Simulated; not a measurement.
# La2Ni2I (P-6m2): melt, quench and glass

Aim: pack the atoms of La2Ni2I (P-6m2) at random at 1.08 times the crystal's volume, melt them at 1360 K, quench, and relax to a glass.

Program: an electronic-structure code. Level of theory: DFT PBEsol, scalar-relativistic, plane waves, PAW. These are calculated values, not measurements.

1 further run of the same task is left out (set aside as unsound or not needed).

**1. The starting structure**

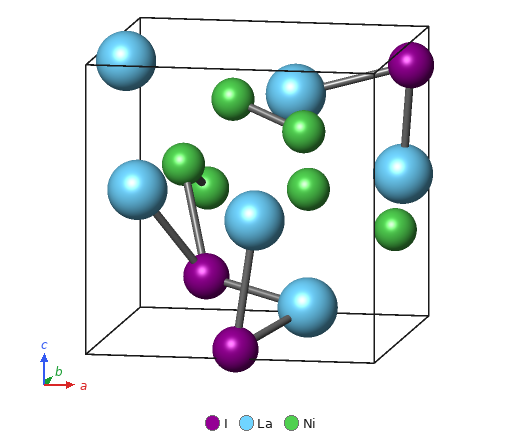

The starting structure, seen slightly off an axis (iodine purple, lanthanum blue, nickel green). Each atom of the cell is drawn once.

Structure file:

```xyz
15
Lattice="7.3864 0.0000 0.0000 0.0000 7.3864 0.0000 0.0000 0.0000 7.3864" Properties=species:S:1:pos:R:3 pbc="T T T"
I     3.6202    0.1915    0.0398
I     7.0903    5.6432    6.5078
I     2.2496    3.5051    1.3213
La    0.7832    1.9189    3.7401
La    5.0237    2.5567    0.7653
La    6.7692    6.2386    3.6293
La    4.1208    0.1360    3.3518
La    4.1937    5.3523    5.7345
La    0.7177    0.7282    7.2228
Ni    5.0368    1.9594    5.3470
Ni    4.6252    4.7651    3.4078
Ni    1.6244    6.9966    2.9842
Ni    6.9745    4.1175    2.5568
Ni    3.0907    2.6610    6.0011
Ni    1.3928    4.9429    3.9181
```

The host was relaxed before at PBEsol: a = 4.063 Å, b = 4.063 Å, c = 8.700 Å, α = 90.00°, β = 90.00°, γ = 120.00° (conventional cell), 24.876 Å³/atom.

**2. Relaxing the overlaps of the random packing**

input.yaml reads:

```yaml
crystal:
  lattice:
    - [7.3864062302, 0.0, 0.0]
    - [0.0, 7.3864062302, 0.0]
    - [0.0, 0.0, 7.3864062302]
  atoms:
    - { symbol: I, position: [0.4901175849, 0.0259249711, 0.0053945249] }
    - { symbol: I, position: [0.9599097382, 0.7640043633, 0.8810548648] }
    - { symbol: I, position: [0.3045603237, 0.4745352569, 0.1788763086] }
    - { symbol: La, position: [0.106035133, 0.2597870327, 0.5063510347] }
    - { symbol: La, position: [0.6801322909, 0.3461385733, 0.1036101032] }
    - { symbol: La, position: [0.9164457067, 0.8446114657, 0.4913525528] }
    - { symbol: La, position: [0.5578883613, 0.0184149229, 0.4537747704] }
    - { symbol: La, position: [0.5677607125, 0.7246123803, 0.7763607258] }
    - { symbol: La, position: [0.0971665508, 0.0985815729, 0.9778504015] }
    - { symbol: Ni, position: [0.6819071942, 0.2652717551, 0.7238927431] }
    - { symbol: Ni, position: [0.6261818345, 0.6451210022, 0.4613602806] }
    - { symbol: Ni, position: [0.2199196185, 0.9472203454, 0.4040068286] }
    - { symbol: Ni, position: [0.9442300883, 0.5574490624, 0.3461557154] }
    - { symbol: Ni, position: [0.4184333316, 0.3602549274, 0.8124506802] }
    - { symbol: Ni, position: [0.1885649697, 0.6691940178, 0.5304538466] }
basis:
  ecutwfc: 420
kpoints:
  mp_grid: { grid: [1, 1, 1] }
hamiltonian:
  xc: pbesol
scf:
  occupations: { method: gaussian, width: 0.1 }
  convergence: { dr2_threshold: 0.0001 }
output:
  forces: true
  stress: false
  eigenvalues: true
relax:
  adjacent_minimum: "off"
  f_tol: 0.3
  max_steps: 10
```

Launch:

```console
> dft run input.yaml --threads 8 --pin off --max-ram 14336MiB --backend cpu --events-out ev --progress --plain --runs-dir out
```

Log:

```text
Warning: scf.convergence.dr2_threshold = 1e-4 eV is looser than this run's default, which is 1e-7 eV or tighter. The error in the forces grows as the threshold's square root, so leave the key out unless less accurate forces are enough
Warning: RAYON_NUM_THREADS=8 ignored (pool sized by the plan → 8); use --threads N
Engine: dft, aarch64-unknown-linux-gnu
Pseudopotentials: kind: paw
Pseudopotential: I, paw, valence charge 17, recommended cutoff 420 eV (normal), I.paw
Pseudopotential: La, paw, valence charge 11, recommended cutoff 420 eV (normal), La.paw
Pseudopotential: Ni, paw, valence charge 18, recommended cutoff 420 eV (normal), Ni.paw
Functional definition: PBEsol
  exchange = pbesol_x
  correlation = pbesol_c
Crystal: 15 atoms, lattice volume = 402.995 Å³
Basis set: ecut = 420 eV, 7881 PW (Γ), exchange–correlation on 100×100×100 points (8 copies of the dense FFT grid, shifted against one another)
Bands: 135, of which v1, the nominal top of the filled ones, is band 113 counted from 1 (112 counted from 0)
Symmetry: 1 space group operations
Space group: P1 (ITA 1), of the structure as read, at distance tolerance 7.4e-5 Å
k-points: 1
Non-local potential: I, projectors of the file, l = 0: 2, l = 1: 2, l = 2: 2, l = 3: 2
Non-local potential: La, projectors of the file, l = 0: 3, l = 1: 2, l = 2: 2, l = 3: 3
Non-local potential: Ni, projectors of the file, l = 0: 3, l = 1: 2, l = 2: 3, l = 3: 1
PAW form: soft (Blöchl's): semilocal exchange-correlation on the pseudo side does not see the compensation charge
PAW frozen core: I, regenerated for the run's functional, and the local potential with it (the file was generated under x = pbe(κ = 0.804, μ = 0.2195149727645171), c = pbe(β = 0.06672455060314922))
PAW frozen core: La, regenerated for the run's functional, and the local potential with it (the file was generated under x = pbe(κ = 0.804, μ = 0.2195149727645171), c = pbe(β = 0.06672455060314922))
PAW frozen core: Ni, regenerated for the run's functional, and the local potential with it (the file was generated under x = pbe(κ = 0.804, μ = 0.2195149727645171), c = pbe(β = 0.06672455060314922))
PAW one-centre angular grid: I, 590 points (default); XC on 64 Gauss nodes
PAW one-centre angular grid: La, 590 points (default); XC on 64 Gauss nodes
PAW one-centre angular grid: Ni, 590 points (default); XC on 64 Gauss nodes
Initial density: superposition of atomic densities (neutral atoms: chi_scale 0, normalization atom), corrected by the library's trained network
Initial wavefunctions: pseudopotential atomic-orbital guess
Functional: x = pbesol(κ = 0.804, μ = 0.12345679012345678), c = pbesol(β = 0.046)
SCF iter   1: F=—  HF=-94091.124883 eV  |F-HF|=—  |Δ(HF+E_count)|=         —  Δρ=1.90e-2  dr2=1.66e0  ethr=1.77e-3  ⟨swp⟩=9.0  Hψ=624  notcnv=0
preconditioner: auto → LDOS  [insulator: Δε(μ)=0.212 eV  Ē_g=7.752 eV  σ=0.100 eV  W_gap=0.67  n_scr=92 (ndim 8)  ℏωp=21.5 eV  f_vac=0.015  D(μ)=19.25/eV (n_scr^D=170)  ε∞_Penn≈8.7  β→1.0]
SCF iter   2: F=—  HF=-94091.122409 eV  |F-HF|=—  |Δ(HF+E_count)|=   2.47e-3  Δρ=2.74e-2  dr2=2.03e0  ethr=7.37e-4  ⟨swp⟩=3.0  Hψ=283  notcnv=0  defer=14
SCF iter   3: F=—  HF=-94090.988932 eV  |F-HF|=—  |Δ(HF+E_count)|=   1.33e-1  Δρ=1.94e-2  dr2=1.22e0  ethr=7.37e-4  ⟨swp⟩=3.0  Hψ=246  notcnv=0  defer=14
SCF iter   4: F=—  HF=-94090.931301 eV  |F-HF|=—  |Δ(HF+E_count)|=   5.76e-2  Δρ=1.08e-2  dr2=3.90e-1  ethr=5.43e-4  ⟨swp⟩=2.0  Hψ=192  notcnv=0  defer=13
SCF iter   5: F=—  HF=-94090.907154 eV  |F-HF|=—  |Δ(HF+E_count)|=   2.41e-2  Δρ=3.90e-3  dr2=6.03e-2  ethr=1.73e-4  ⟨swp⟩=2.0  Hψ=141  notcnv=0  defer=13
SCF iter   6: F=—  HF=-94090.904005 eV  |F-HF|=—  |Δ(HF+E_count)|=   3.15e-3  Δρ=1.51e-3  dr2=1.07e-2  ethr=2.68e-5  ⟨swp⟩=2.0  Hψ=233  notcnv=0  defer=13
SCF iter   7: F=—  HF=-94090.903799 eV  |F-HF|=—  |Δ(HF+E_count)|=   2.06e-4  Δρ=7.60e-4  dr2=2.60e-3  ethr=4.77e-6  ⟨swp⟩=2.0  Hψ=157  notcnv=0  defer=13
SCF iter   8: F=—  HF=-94090.903739 eV  |F-HF|=—  |Δ(HF+E_count)|=   6.04e-5  Δρ=2.96e-4  dr2=4.43e-4  ethr=1.15e-6  ⟨swp⟩=2.0  Hψ=155  notcnv=0  defer=13
SCF iter   9: F=—  HF=-94090.903732 eV  |F-HF|=—  |Δ(HF+E_count)|=   6.47e-6  Δρ=1.95e-4  dr2=1.88e-4  ethr=1.97e-7  ⟨swp⟩=2.0  Hψ=155  notcnv=0  defer=13
SCF iter  10: F=-94090.903698 eV  HF=-94090.903727 eV  |F-HF|=2.91e-5  |Δ(HF+E_count)|=   4.90e-6  Δρ=8.60e-5  dr2=4.28e-5  ethr=4.44e-8  ⟨swp⟩=17.0  Hψ=843  notcnv=0
SCF 1 converged in 10 iterations: F = -94090.903698 eV  dr2 = 4.28e-5
relax step   1: F+E_penalty+E_count = -94090.90369816 eV  Δ(F+E_penalty+E_count) = +0.000e0 eV  max|allowed force component| = 3.047e0 eV/Å  Δτ_max = 0.0000 Å  (10 SCF iters, accepted)
[... 16 lines left out ...]
relax step   2: F+E_penalty+E_count = -94093.00183680 eV  Δ(F+E_penalty+E_count) = -2.098e0 eV  max|allowed force component| = 1.640e0 eV/Å  Δτ_max = 0.1977 Å  (11 SCF iters, accepted)
[... 24 lines left out ...]
relax step   4: F+E_penalty+E_count = -94095.20631117 eV  Δ(F+E_penalty+E_count) = -9.088e-1 eV  max|allowed force component| = 7.282e-1 eV/Å  Δτ_max = 0.1950 Å  (7 SCF iters, accepted)
[... 1 line left out ...]
relax step   6: F+E_penalty+E_count = -94096.34659731 eV  Δ(F+E_penalty+E_count) = -5.498e-1 eV  max|allowed force component| = 6.038e-1 eV/Å  Δτ_max = 0.1952 Å  (10 SCF iters, accepted)
[... 1 line left out ...]
relax step   8: F+E_penalty+E_count = -94097.39775083 eV  Δ(F+E_penalty+E_count) = -4.200e-1 eV  max|allowed force component| = 4.552e-1 eV/Å  Δτ_max = 0.1928 Å  (11 SCF iters, accepted)
[... 32 lines left out ...]
relax step  10: F+E_penalty+E_count = -94097.91458152 eV  Δ(F+E_penalty+E_count) = -2.431e-1 eV  max|allowed force component| = 3.178e-1 eV/Å  Δτ_max = 0.1968 Å  (13 SCF iters, accepted)
Step failed. What follows is not a result of the run: it is the report of the last solve that finished, which converged after 13 SCF iterations.
Free energy (F): -94097.914582 eV
Harris-Foulkes:  -94097.914619 eV  (|F-HF|=3.78e-5)
Internal energy: -94097.858120 eV  (E = F + TS)
E sigma→0 (E₀):  -94097.886351 eV
Entropy (-TS):   -0.056461 eV (-3.764 meV/atom)
Fermi energy:    11.361071 eV
--- Per-component energies (eV) ---
  E_band       = -3641.159713
  E_kinetic    = 3442.940827
  E_local      = -40430.937836  (includes V_loc(G=0)·N_el)
  E_nonlocal   = 4170.111127
  E_hartree    = 17970.028237
  E_xc         = -1713.906544
  E_vxc        = -1918.995072  (∫ρ·V_xc dr)
  E_paw        = -55786.683813  (= ΣΔE_a)
  E_vpaw       = -4844.074332  (= ΣTr[D̂ρ^β])
  E_aug_tail   = 0.003016  (compensation charges beyond the density's cutoff)
  E_ewald      = -21752.850351
  E_core_change = 3.437216  (= ΣΔE_core)
  E_smearing   = -0.056461  (= −TS)
  E_closure    = 0.000000  (closes the sum)
  Σ components = -94097.914582   (vs F -94097.914582, Δ=0.00e0)
--- Forces (eV/Å), atoms counted from 1 ---
  atom   1  I     -0.00845875     0.02420613     0.00373437
  atom   2  I     -0.03796259     0.10774070     0.16967219
  atom   3  I      0.19592321     0.15154567    -0.17837827
  atom   4  La    -0.11165312    -0.05919710    -0.08874371
  atom   5  La    -0.07300274    -0.02738775     0.29406041
  atom   6  La     0.12401234     0.03564963    -0.10284114
  atom   7  La    -0.12666780    -0.16890112     0.05687108
  atom   8  La     0.10226756    -0.00185890    -0.18356560
  atom   9  La     0.08375943    -0.01929280     0.03637846
  atom  10  Ni    -0.01485560    -0.03052743     0.04387508
  atom  11  Ni    -0.01382053    -0.11334449     0.00491698
  atom  12  Ni     0.15664228     0.10202626    -0.31776027
  atom  13  Ni    -0.03921041     0.16902508     0.06567641
  atom  14  Ni    -0.30374231    -0.01146147     0.08315920
  atom  15  Ni     0.06878038    -0.15899271     0.11406937
  max |Σ_I F_I| component: 2.01e-3 eV/Å
--- Band table (eV) ---
[... 1 line left out ...]
End of that report.
Error: geometry relaxation did not converge after 10 steps: max|allowed force component| = 3.18e-1 eV/Å (threshold 3.0e-1). Raise `relax.max_steps` over both its present limit and 10, loosen `relax.f_tol`, or start from a geometry closer to equilibrium. Where this run's directory can be resumed (`checkpoint.write`), a resume goes on for up to `relax.max_steps` more
```

Wall time 18 s (8 threads of Arm Neoverse V1, shared host); peak memory 0.6 GiB.

The steps of the relaxation:

```tsv
step	energy from step 1 (eV/cell)	largest force component (eV/Å)
1	0.0000	3.0473
2	-2.0981	1.6405
3	-3.3938	0.9910
4	-4.3026	0.7282
5	-4.8931	0.4992
6	-5.4429	0.6038
7	-6.0741	0.6767
8	-6.4941	0.4552
9	-6.7677	0.3475
10	-7.0109	0.3178
```

Step 1 is the start. It did not converge within 10 steps.

Largest move: La8, 1.23 Å.

**3. The hot run at 1360 K**

input.yaml reads:

```yaml
crystal:
  lattice:
    - [7.3864062302, 0.0, 0.0]
    - [0.0, 7.3864062302, 0.0]
    - [0.0, 0.0, 7.3864062302]
  atoms:
    - { symbol: I, position: [0.5640327475, -0.0175747171, 0.0424184631] }
    - { symbol: I, position: [0.974154924, 0.6598884286, 0.8943489965] }
    - { symbol: I, position: [0.2792202237, 0.425161696, 0.2707785001] }
    - { symbol: La, position: [0.0041059209, 0.3433529, 0.583111579] }
    - { symbol: La, position: [0.6795582105, 0.4095018478, 0.0761126565] }
    - { symbol: La, position: [0.9520910143, 0.8884474798, 0.5340265451] }
    - { symbol: La, position: [0.5206808129, 0.0725450217, 0.4779202348] }
    - { symbol: La, position: [0.4738190523, 0.6093914767, 0.7014515366] }
    - { symbol: La, position: [0.1335516853, 0.1255205808, 0.9992403301] }
    - { symbol: Ni, position: [0.7244173734, 0.1814437168, 0.795361752] }
    - { symbol: Ni, position: [0.6286672917, 0.7014434136, 0.3997577317] }
    - { symbol: Ni, position: [0.207655381, 1.0163099302, 0.3225745952] }
    - { symbol: Ni, position: [0.9429842853, 0.5949679537, 0.339589771] }
    - { symbol: Ni, position: [0.4022287575, 0.2677121916, 0.7818248577] }
    - { symbol: Ni, position: [0.2720859018, 0.7230097877, 0.4344277718] }
basis:
  ecutwfc: 420
kpoints:
  mp_grid: { grid: [1, 1, 1] }
hamiltonian:
  xc: pbesol
scf:
  occupations: { method: gaussian, width: 0.1 }
  convergence: { dr2_threshold: 1.0e-06 }
output:
  forces: true
  stress: true
  eigenvalues: true
md:
  timestep: 3.0
  n_steps: 240
  ensemble: nvt_langevin
  friction: 0.04
  temperature: 1360
  initial_velocities: maxwell_boltzmann
  seed: 962836
```

Launch:

```console
> dft run input.yaml --threads 8 --pin off --max-ram 14336MiB --backend cpu --events-out ev --progress --plain --runs-dir out
```

Log (excerpt; [...] marks lines left out):

```text
Warning: md: disabling space-group detection — thermal motion breaks the input geometry's symmetry, so no spatial operation reduces the k-mesh or symmetrises the density; time reversal is kept, so that k and −k are solved as one point where they differ and the mesh holds both, and exact [...]
Warning: scf.convergence.dr2_threshold = 1e-6 eV is looser than this run's default, which is 1e-7 eV or tighter. The error in the forces grows as the threshold's square root, so leave the key out unless less accurate forces are enough
Warning: output.stress: scf.convergence.dr2_threshold = 1e-6 eV is looser than the 1.5e-9 eV advised for a printed stress (1e-10 eV for each atom of the cell: 15). What an SCF threshold leaves in a stress goes as its square root, and in the free energy as the threshold itself, and one [...]
Warning: RAYON_NUM_THREADS=8 ignored (pool sized by the plan → 8); use --threads N
[...]
md step     5: t =    15.00 fs  T =  1260.7 K  F+E_penalty+E_count = -94097.69272316 eV  E_kin = 2.444464 eV  P_inst = -1.3220 GPa  (10 SCF iters)
[...]
md step    10: t =    30.00 fs  T =   973.1 K  F+E_penalty+E_count = -94097.37686315 eV  E_kin = 1.886735 eV  P_inst = -1.2354 GPa  (12 SCF iters)
[...]
md step    15: t =    45.00 fs  T =  1158.8 K  F+E_penalty+E_count = -94097.06438561 eV  E_kin = 2.246850 eV  P_inst = -0.9575 GPa  (10 SCF iters)
[...]
md step    20: t =    60.00 fs  T =  1357.6 K  F+E_penalty+E_count = -94096.51389487 eV  E_kin = 2.632242 eV  P_inst = -0.2266 GPa  (13 SCF iters)
md step    21: t =    63.00 fs  T =  1319.4 K  F+E_penalty+E_count = -94096.38184654 eV  E_kin = 2.558221 eV  P_inst = -0.0297 GPa  (10 SCF iters)
md step    22: t =    66.00 fs  T =  1295.1 K  F+E_penalty+E_count = -94096.25822735 eV  E_kin = 2.511002 eV  P_inst = 0.1407 GPa  (10 SCF iters)
```

**4. The output, continued: melt, thermostat set to 1360 K**

The log, continued (excerpt; [...] marks lines left out):

```text
md step    23: t =    69.00 fs  T =  1313.0 K  F+E_penalty+E_count = -94096.13384210 eV  E_kin = 2.545813 eV  P_inst = 0.3036 GPa  (11 SCF iters)
[...]
md step    55: t =   165.00 fs  T =  1008.2 K  F+E_penalty+E_count = -94096.22185382 eV  E_kin = 1.954801 eV  P_inst = 0.1105 GPa  (10 SCF iters)
[...]
md step    87: t =   261.00 fs  T =  1052.9 K  F+E_penalty+E_count = -94096.02753017 eV  E_kin = 2.041499 eV  P_inst = 1.5192 GPa  (11 SCF iters)
[...]
md step   119: t =   357.00 fs  T =  1302.8 K  F+E_penalty+E_count = -94095.90261857 eV  E_kin = 2.525928 eV  P_inst = -0.3771 GPa  (10 SCF iters)
[...]
md step   150: t =   450.00 fs  T =  1068.2 K  F+E_penalty+E_count = -94096.04446623 eV  E_kin = 2.071178 eV  P_inst = -0.4830 GPa  (12 SCF iters)
md step   151: t =   453.00 fs  T =  1287.0 K  F+E_penalty+E_count = -94095.97307144 eV  E_kin = 2.495409 eV  P_inst = -0.2213 GPa  (10 SCF iters)
```

**5. More of the same log: melt, thermostat set to 1360 K**

The log, continued (excerpt; [...] marks lines left out):

```text
md step   152: t =   456.00 fs  T =  1063.7 K  F+E_penalty+E_count = -94095.89524387 eV  E_kin = 2.062426 eV  P_inst = -0.1515 GPa  (9 SCF iters)
[...]
md step   174: t =   522.00 fs  T =  1596.9 K  F+E_penalty+E_count = -94095.66900652 eV  E_kin = 3.096246 eV  P_inst = 0.9529 GPa  (9 SCF iters)
[...]
md step   196: t =   588.00 fs  T =   978.7 K  F+E_penalty+E_count = -94096.12698421 eV  E_kin = 1.897558 eV  P_inst = 0.0188 GPa  (10 SCF iters)
[...]
  atom   7  La     0.14310751    -0.41683489     0.13463121
  atom   8  La    -0.50664280     0.74054554    -0.01952301
[...]
--- Stress (GPa, compression-positive) ---
       -0.036289       1.394439      -0.638209
        1.394439       0.728560       0.160315
       -0.638207       0.160317      -1.001142
  P = ⅓ Tr σ = -0.1030 GPa (-1.030 kbar)
--- Band table (eV) ---
[...]
--- MD trajectory: 240 steps, t = 0.0 → 720.0 fs ---
  final state: T = 1711.3 K   F+E_penalty+E_count = -94096.37123519 eV   E_kin = 3.318029 eV
```

Run time: 6.7 min. Hardware: 8 threads of Arm Neoverse V1, shared host; peak memory 0.62 GiB.

**6. What the atoms did**

The trajectory, every 18 steps (energies from step 0); msd is the mean square displacement from the start, the centre of mass held:

```tsv
time (fs)	T (K)	potential energy change (meV/atom)	pressure (GPa)	msd La (Å²)	msd Ni (Å²)	msd I (Å²)
0.0	1269	0.0	-1.5	0.000	0.000	0.000
54.0	1331	75.4	-0.6	0.029	0.068	0.040
108.0	1064	155.9	1.2	0.064	0.151	0.097
162.0	1061	112.6	0.1	0.078	0.129	0.087
216.0	1648	134.3	2.2	0.138	0.145	0.142
270.0	1398	119.5	1.6	0.148	0.120	0.171
324.0	921	127.3	0.4	0.165	0.166	0.115
378.0	1251	145.2	-0.1	0.240	0.227	0.062
432.0	1643	109.8	-0.8	0.352	0.232	0.063
486.0	1288	159.2	0.9	0.368	0.225	0.060
540.0	1503	124.2	0.6	0.339	0.221	0.062
594.0	1160	111.3	-0.2	0.320	0.297	0.061
648.0	1470	139.6	-1.2	0.350	0.516	0.037
702.0	1214	105.8	0.2	0.387	0.592	0.082
720.0	1711	102.9	0.8	0.433	0.599	0.103
```

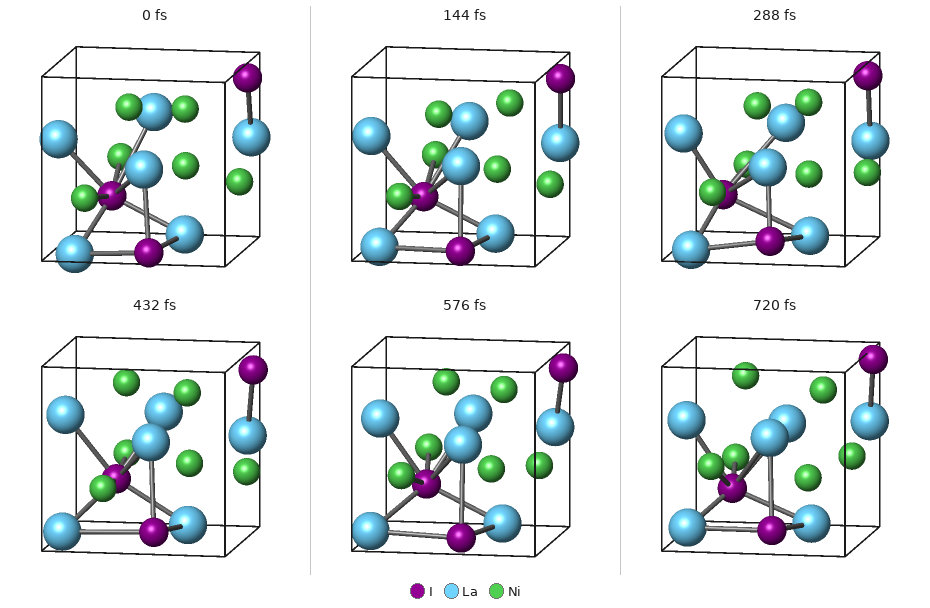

The system at six times, viewed slightly off an axis. Each atom of the cell is drawn once. Atoms are followed across the cell's faces. Sticks are the contacts of the first frame, kept unless stretched by 40 %.

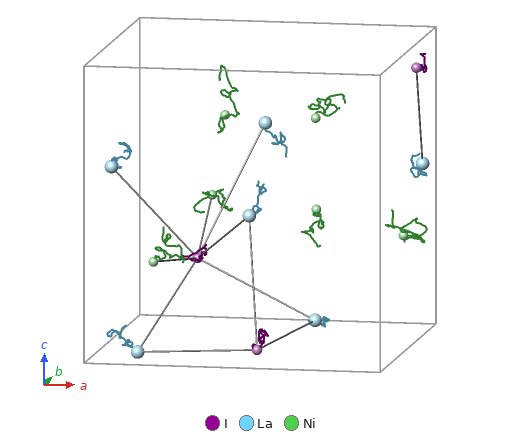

The track of every atom over the whole run, drawn from its starting place (pale balls).

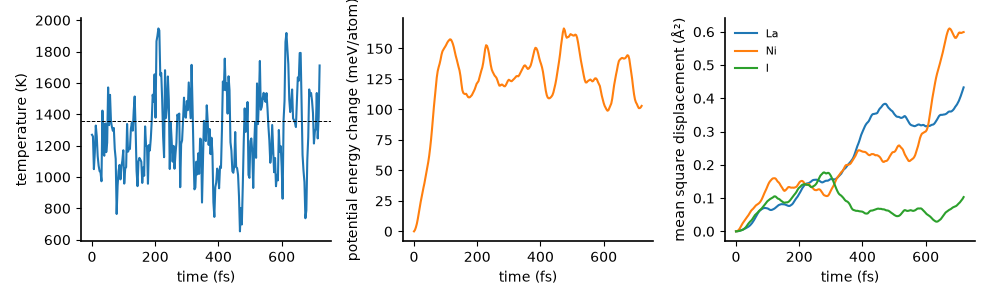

Traces against time; each panel has its own scale. The dashed line is the set temperature.

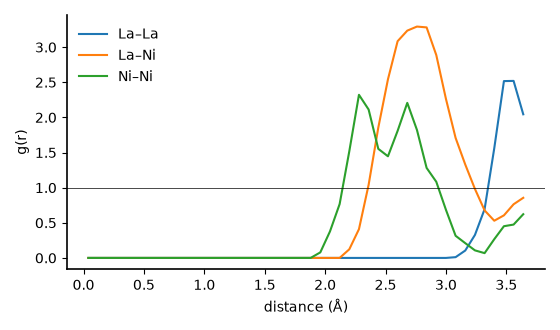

Pair distribution functions over the second half of the run, in bins of 0.08 Å, lightly smoothed, out to 3.7 Å.

First peaks of g(r) (not always the tallest), and, where a minimum follows, the mean number of second-named atoms round a first-named one up to the next minimum:

```tsv
pair	peak (Å)	height	minimum (Å)	neighbours
La–Ni	2.76	3.3	3.40	3.4
Ni–Ni	2.28	2.3	3.32	1.6
```

(Continued in part 2 of 4.)
